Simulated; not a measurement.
TiSi

Input file:

```
crystal:
  lattice:
    - [3.798949, 0.0, 0.0]
    - [0.0, 1.806697, 2.139481]
    - [0.0, -1.806697, 2.139481]
  atoms:
    - { symbol: Ti, position: [0.0, 0.044836, 0.044836] }
    - { symbol: Si, position: [0.5, 0.556664, 0.556664] }
kpoints:
  mp_grid: { grid: [7, 10, 10] }
scf:
  occupations: { method: fermi_dirac, width: 0.05 }
hamiltonian:
  xc: pbe
  pseudopotentials: { kind: all_electron, datasets: crystal }
output:
  forces: true
  stress: true
  eigenvalues: true
  efg: {}
  elf: true
  volumetric_format: npy
```

Run with:

```sh
dft run input.yaml --threads 1 --pin off --max-ram 3072MiB --backend cpu --events-out ev --progress --plain --runs-dir out
```

Below, planes, directions and counts refer to the conventional cell (a = 3.80 Å, b = 3.61 Å, c = 4.28 Å, α = 90.00°, β = 90.00°, γ = 90.00°).

Space group Amm2; a structure from a database of computed crystals, not necessarily the ambient phase.

Computed with an electronic-structure code, Kohn-Sham DFT of a periodic cell, PBE, all-electron PAW datasets made for the crystal.

Predict the electron localisation function between the atoms.

Answer. Ti–Si (2.62 Å): the ELF peaks at about 0.75 in the valence shell of Si, 0.9 Å from its nucleus, and is about 0.50 at the midpoint.

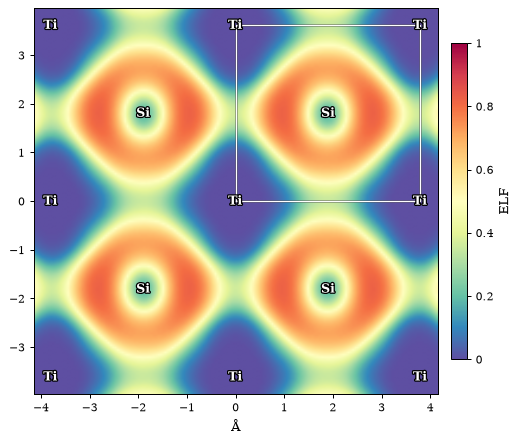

Computed electron localisation function on the (001) plane of the conventional cell. 

Timing: the run behind this (2 atoms in its input) needed 20 s on one thread of Intel Xeon at 2.5 GHz (Skylake/Cascade Lake), with a peak memory of 0.48 GiB. The host was shared, and the program was a development build.
